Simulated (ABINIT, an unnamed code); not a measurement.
# Quasiparticle gap of CsPbF3 (Pm-3m) in ABINIT

Aim: the G0W0 gap of CsPbF3 (Pm-3m) on PBEsol, step by step.

Calculated with ABINIT 10.8.3; PBEsol and many-body steps on it, plane waves.

**1. The structure**

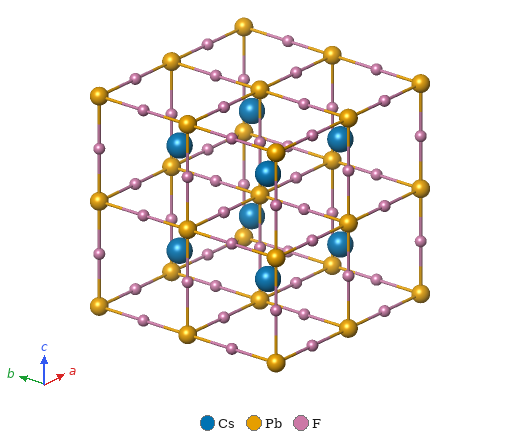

Start, viewed from a free direction; caesium blue, lead orange, fluorine pink. 2×2×2 cells are drawn. Some periodic images of atoms are drawn too.

The cell and positions come from the Crystallography Open Database and are kept as given unless a step says otherwise. Spin-orbit coupling is left out unless a step names it.

**2. Ground state**

This step: ABINIT 10.8.3; DFT, PBEsol, plane waves, norm-conserving pseudopotentials.

The ground-state density comes first.

Contents of run.abi:

```
acell 3*1.0 Angstrom
rprim 
  4.774800000000 0.000000000000 0.000000000000
  0.000000000000 4.774800000000 0.000000000000
  0.000000000000 0.000000000000 4.774800000000
ntypat 3
znucl 55 82 9
natom 5
typat 1 2 3 3 3
xred 
  0.500000000000 0.500000000000 0.500000000000
  0.000000000000 0.000000000000 0.000000000000
  0.500000000000 0.000000000000 0.000000000000
  0.000000000000 0.500000000000 0.000000000000
  0.000000000000 0.000000000000 0.500000000000
pp_dirpath "pseudos"
pseudos "Cs.upf, Pb.upf, F.upf"
ecut 36
ngkpt 4 4 4
nshiftk 1
shiftk 0 0 0
kptopt 1
chksymbreak 0
nband 32
occopt 1
tolvrs 1e-10
nstep 60
prtwf 0
optforces 0
optstress 0
indata_prefix "in"
outdata_prefix "out"
tmpdata_prefix "tmp"
```

The run is started by

```sh
$ OMP_NUM_THREADS=1 mpirun -n 4 abinit run.abi > log
```

Numbers of over 12 decimals in the logs are rounded to 6 here.

Output:

```text
.Version 10.8.3 of ABINIT. v10.8.2 released Aug 2026.

 Symmetries : space group Pm -3 m (#221); Bravais cP (primitive cubic)
================================================================================
 Values of the parameters that define the memory need of the present run
     intxc =       0    ionmov =       0      iscf =       7    lmnmax =       8
     lnmax =       8     mgfft =      50  mpssoang =       4    mqgrid =    3001
     natom =       5  nloc_mem =       1    nspden =       1   nspinor =       1
    nsppol =       1      nsym =      48    n1xccc =    2501    ntypat =       3
    occopt =       1   xclevel =       2
-    mband =          32        mffmem =           1         mkmem =           3
       mpw =        7596          nfft =      125000          nkpt =          10
================================================================================
  Rough estimation (10% accuracy) of disk space for files :
================================================================================

--------------------------------------------------------------------------------
------------- Echo of variables that govern the present computation ------------
--------------------------------------------------------------------------------
 -outvars: echo values of preprocessed input variables --------
            acell      1.8897261259E+00  1.8897261259E+00  1.8897261259E+00 Bohr

      chksymbreak           0
             ecut      3.60000000E+01 Hartree
-          fftalg         312

              ixc     -116133
              kpt      0.00000000E+00  0.00000000E+00  0.00000000E+00
                       2.50000000E-01  0.00000000E+00  0.00000000E+00
                       5.00000000E-01  0.00000000E+00  0.00000000E+00
                       2.50000000E-01  2.50000000E-01  0.00000000E+00
                       5.00000000E-01  2.50000000E-01  0.00000000E+00
                       5.00000000E-01  5.00000000E-01  0.00000000E+00
                       2.50000000E-01  2.50000000E-01  2.50000000E-01
                       5.00000000E-01  2.50000000E-01  2.50000000E-01
                       5.00000000E-01  5.00000000E-01  2.50000000E-01
                       5.00000000E-01  5.00000000E-01  5.00000000E-01
         kptrlatt        4    0    0      0    4    0      0    0    4
          kptrlen      3.60922572E+01
P           mkmem           3
            natom           5
            nband          32
            ngfft          50      50      50
             nkpt          10
            nstep          60
             nsym          48
           ntypat           3
              occ      2.000000  2.000000  2.000000  2.000000  2.000000  2.000000
                       2.000000  2.000000  2.000000  2.000000  2.000000  2.000000
                       2.000000  2.000000  2.000000  2.000000  2.000000  2.000000
                       2.000000  2.000000  2.000000  2.000000  2.000000  2.000000
                       2.000000  2.000000  0.000000  0.000000  0.000000  0.000000
                       0.000000  0.000000
        optforces           0
        optstress           0
            prtwf           0
            rprim      4.7748000000E+00  0.0000000000E+00  0.0000000000E+00
                       0.0000000000E+00  4.7748000000E+00  0.0000000000E+00
[...]
spgroup         221

           tolvrs      1.00000000E-10

             xred      5.0000000000E-01  5.0000000000E-01  5.0000000000E-01
[...]
znucl       55.00000   82.00000    9.00000

================================================================================

 chkinp: Checking input parameters for consistency.

================================================================================
== DATASET  1 ==================================================================
-   mpi_nproc: 4, omp_nthreads: 1 (-1 if OMP is not activated)

--- !DatasetInfo
iteration_state: {dtset: 1, }
dimensions: {natom: 5, nkpt: 10, mband: 32, nsppol: 1, nspinor: 1, nspden: 1, mpw: 7596, }
cutoff_energies: {ecut:  36.0, pawecutdg:  -1.0, }
electrons: {nelect:   5.20000000E+01, charge:   0.00000000E+00, occopt:   1.00000000E+00, tsmear:   1.00000000E-02, }

 Real(R)+Recip(G) space primitive vectors, cartesian coordinates (Bohr,Bohr^-1):
 R(1)=  9.0230643  0.0000000  0.0000000  G(1)=  0.1108271  0.0000000  0.0000000
 R(2)=  0.0000000  9.0230643  0.0000000  G(2)=  0.0000000  0.1108271  0.0000000
 R(3)=  0.0000000  0.0000000  9.0230643  G(3)=  0.0000000  0.0000000  0.1108271
 Unit cell volume ucvol=  7.3461900E+02 bohr^3
 Angles (23,13,12)=  9.00000000E+01  9.00000000E+01  9.00000000E+01 degrees

 getcut: wavevector=  0.0000  0.0000  0.0000  ngfft=  50  50  50
         ecut(hartree)=     36.000   => boxcut(ratio)=   2.05163

--- Pseudopotential description ------------------------------------------------
- Cs Generated using ONCVPSP code by D. R. Hamann
- 55.00000   9.00000  180301                  znucl, zion, pspdat
12 -116133 3 -1 2384                          pspcod,pspxc,lmax,lloc,mmax
     nproj     2     2     2     2
  pspatm : epsatm=   22.12462466
         --- l  ekb(1:nproj) -->
[...]
pspatm: atomic psp has been read  and splines computed

- Pb Generated using ONCVPSP code by D. R. Hamann
- 82.00000  22.00000  180301                  znucl, zion, pspdat
12 -116133 2 -1 1678                          pspcod,pspxc,lmax,lloc,mmax
     nproj     2     2     2     0
  pspatm : epsatm=   27.24616311
         --- l  ekb(1:nproj) -->
[...]
pspatm: atomic psp has been read  and splines computed

- F Generated using ONCVPSP code by D. R. Hamann
-  9.00000   7.00000  180301                  znucl, zion, pspdat
12 -116133 2 -1 832                           pspcod,pspxc,lmax,lloc,mmax
     nproj     2     2     1     0
  pspatm : epsatm=    4.89824381
         --- l  ekb(1:nproj) -->
[...]
2   -2.394754
 pspatm: atomic psp has been read  and splines computed

   3.33140700E+03                                ecore*ucvol(ha*bohr**3)
--------------------------------------------------------------------------------

_setup2: Arith. and geom. avg. npw (full set) are    7573.266    7573.237

================================================================================

--- !BeginCycle
iteration_state: {dtset: 1, }
solver: {iscf: 7, nstep: 60, nline: 4, wfoptalg: 0, }
tolerances: {tolvrs: 1.00E-10, }

     iter   Etot(hartree)      deltaE(h)  residm     vres2
 ETOT  1  -306.29055098661    -3.063E+02 2.476E-01 5.403E+02
 ETOT  2  -306.60242321273    -3.119E-01 2.778E-02 4.801E+02
 ETOT  3  -306.81850700779    -2.161E-01 4.119E-02 5.108E+01
 ETOT  4  -306.82924776822    -1.074E-02 8.722E-04 3.179E+00
 ETOT  5  -306.82970882932    -4.611E-04 1.240E-03 1.874E-01
 ETOT  6  -306.82973271901    -2.389E-05 1.897E-04 5.298E-02
 ETOT  7  -306.82973413568    -1.417E-06 3.042E-04 5.790E-03
 ETOT  8  -306.82973482726    -6.916E-07 5.947E-05 9.383E-05
 ETOT  9  -306.82973483586    -8.593E-09 2.051E-04 1.839E-06
 ETOT 10  -306.82973483608    -2.224E-10 3.544E-05 4.118E-08
 ETOT 11  -306.82973483607     6.253E-12 1.206E-04 4.014E-09
 ETOT 12  -306.82973483608    -6.253E-12 1.854E-05 4.648E-10
 ETOT 13  -306.82973483608    -1.648E-12 6.293E-05 3.067E-11

 At SCF step   13       vres2   =  3.07E-11 < tolvrs=  1.00E-10 =>converged.

--- !ResultsGS
iteration_state: {dtset: 1, }
comment   : Summary of ground state results
lattice_vectors:
- [  9.0230643,   0.0000000,   0.0000000, ]
- [  0.0000000,   9.0230643,   0.0000000, ]
- [  0.0000000,   0.0000000,   9.0230643, ]
lattice_lengths: [   9.02306,    9.02306,    9.02306, ]
lattice_angles: [ 90.000,  90.000,  90.000, ] # degrees, (23, 13, 12)
lattice_volume:   7.3461900E+02
convergence: {deltae: -1.648E-12, res2:  3.067E-11, residm:  6.293E-05, diffor:  0.000E+00, }
etotal    :  -3.06829735E+02
entropy   :   0.00000000E+00
fermie    :   1.56530016E-01
cartesian_stress_tensor: null
pressure_GPa: null
xred      :
- [  5.0000E-01,   5.0000E-01,   5.0000E-01, Cs]
- [  0.0000E+00,   0.0000E+00,   0.0000E+00, Pb]
- [  5.0000E-01,   0.0000E+00,   0.0000E+00,  F]
- [  0.0000E+00,   5.0000E-01,   0.0000E+00,  F]
- [  0.0000E+00,   0.0000E+00,   5.0000E-01,  F]
cartesian_forces: null
force_length_stats: {min: null, max: null, mean: null, }

 Integrated electronic density in atomic spheres:
 ------------------------------------------------
 Atom  Sphere_radius  Integrated_density
[...]
================================================================================

 ----iterations are completed or convergence reached----

 Mean square residual over all n,k,spin=   27.582E-08; max=  62.934E-06
 reduced coordinates (array xred) for    5 atoms
       0.500000000000      0.500000000000      0.500000000000
       0.000000000000      0.000000000000      0.000000000000
       0.500000000000      0.000000000000      0.000000000000
       0.000000000000      0.500000000000      0.000000000000
       0.000000000000      0.000000000000      0.500000000000
 rms dE/dt=  0.0000E+00; max dE/dt=  0.0000E+00; dE/dt below (all hartree)
    1       0.000000000000      0.000000000000      0.000000000000
    2       0.000000000000      0.000000000000      0.000000000000
    3       0.000000000000      0.000000000000      0.000000000000
    4       0.000000000000      0.000000000000      0.000000000000
    5       0.000000000000      0.000000000000      0.000000000000

 cartesian coordinates (angstrom) at end:
    1      2.387400     2.387400     2.387400
    2      0.000000     0.000000     0.000000
    3      2.387400     0.000000     0.000000
    4      0.000000     2.387400     0.000000
    5      0.000000     0.000000     2.387400
 length scales=  1.889726125908  1.889726125908  1.889726125908 bohr
              =  1.000000000000  1.000000000000  1.000000000000 angstroms
 prteigrs : about to open file out_EIG
 Fermi (or HOMO) energy (hartree) =   0.15653   Average Vxc (hartree)=  -0.33705
 Eigenvalues (hartree) for nkpt=  10  k points:
 kpt#   1, nband= 32, wtk=  0.01563, kpt=  0.0000  0.0000  0.0000 (reduced coord)
  -4.94804   -2.80380   -2.80380   -2.80380   -0.67706   -0.66961   -0.66961   -0.62160
  -0.43158   -0.43158   -0.43158   -0.42135   -0.42135   -0.14006   -0.14006   -0.14006
  -0.06349   -0.04657   -0.04657   -0.04657    0.01354    0.01354    0.01354    0.01870
   0.01870    0.01870    0.31661    0.32139    0.32139    0.38727    0.38730    0.40232
 prteigrs : prtvol=0 or 1, do not print more k-points.

--- !EnergyTerms
iteration_state     : {dtset: 1, }
comment             : Components of total free energy in Hartree
kinetic             :  1.12389550786686E+02
hartree             :  1.07701620053639E+02
xc                  : -5.68431056873942E+01
Ewald energy        : -1.56145311222851E+02
psp_core            :  4.53487725143976E+00
local_psp           : -3.27716221584394E+02
non_local_psp       :  9.24885556679423E+00
total_energy        : -3.06829734836080E+02
total_energy_eV     : -8.34926242637650E+03
band_energy         : -3.72031620480046E+01

== END DATASET(S) ==============================================================
================================================================================

 -outvars: echo values of variables after computation  --------
           etotal     -3.0682973484E+02
            nband          32
             nkpt          10
          spgroup         221
 [... the other variables as echoed above ...]

 Calculation completed.
```

Run time: 42 s. Hardware: 4 MPI ranks of Arm Neoverse V1, shared host; peak memory 0.38 GiB; 2.8 min of CPU time.

Numbers from this step:

| Quantity | Value |
| --- | --- |
| total energy | -8349.2624 eV |
| gap | 2.534 eV |
| k of the valence top | 0.5, 0.5, 0.5 |
| k of the conduction bottom | 0.5, 0.5, 0.5 |
| least direct gap | 2.534 eV |

The gap is direct, at (0.500, 0.500, 0.500).

(Part 1 of 3 ends here.)

[Paths, hosts, dates, memory and timing lines, banners, echoed tables and standing remarks are left out of the program output.]

[Logs are printed without paths, hosts, clocks, repeated set-up lines and the standing remarks that a program may print on its own settings, such as how far it seeks lower states.]

[Runs of the session that timed out or met a known fault of the program may be left out.]

[Hosts, paths, dates, database ids (printed as entryN), source tags and the programs' standing remarks are cut or masked in the printed files.]

[G0W0 gaps are taken among the corrected bands and points alone; a level outside them can change the order at an edge.]

[Where the unnamed code stands beside ABINIT at settings called matched, ABINIT's density can come from a denser mesh and the files from another edition; pairs whose starting gaps differed by over 0.03 eV were left out, so agreement reads better than it is.]
